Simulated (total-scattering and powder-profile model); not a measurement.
# How small crystallites broaden the lines of MgCO₃

Magnesite (MgCO₃) in the trigonal space group R3̄c, with a = 4.633 Å and c = 15.016 Å. The lines were simulated for Cu Kα₁ radiation with everything equal but the crystallites: large ones, ones of 20 nm and 5 nm, and ones with a microstrain of 0.1 %. The left panel shows the shape that the simulation gives one line, without its neighbours; the right one shows the widths of all lines.

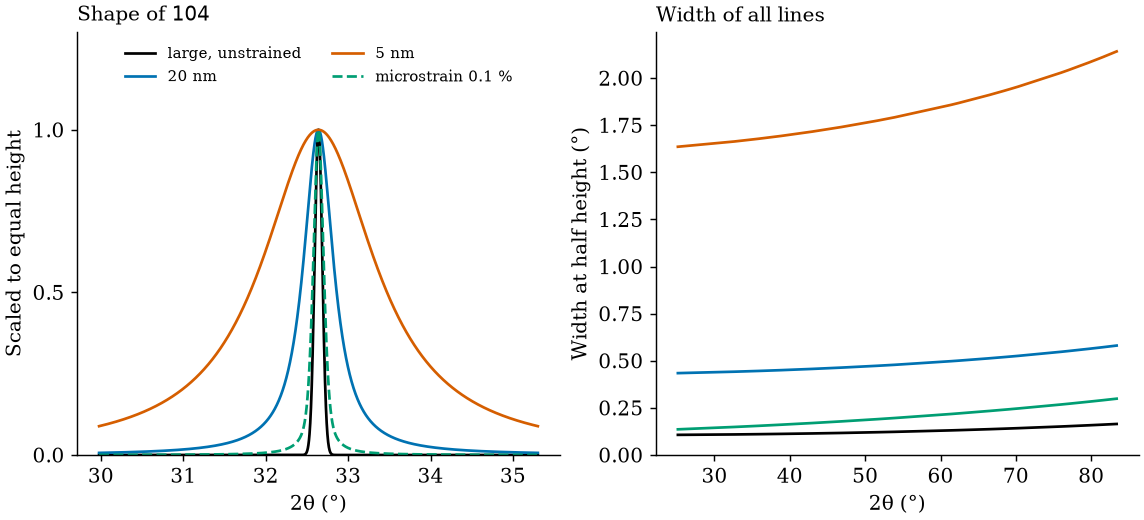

(104) at 32.6° is 0.109° wide for large, unstrained crystallites, which is the instrument's share, and 1.664° for crystallites of 5 nm. Scherrer's formula D = 0.9λ/(β cos θ), with the difference of 1.555° as β, gives 5.3 nm, close to the 5 nm put in. Microstrain, a spread of the lattice constants, broadens lines by 4ε tan θ and so acts most at high angles (0.136° to 0.299° wide over this range at 0.1 %), while the size broadens them by 1/cos θ, nearly evenly at low angles. That difference tells the two apart.
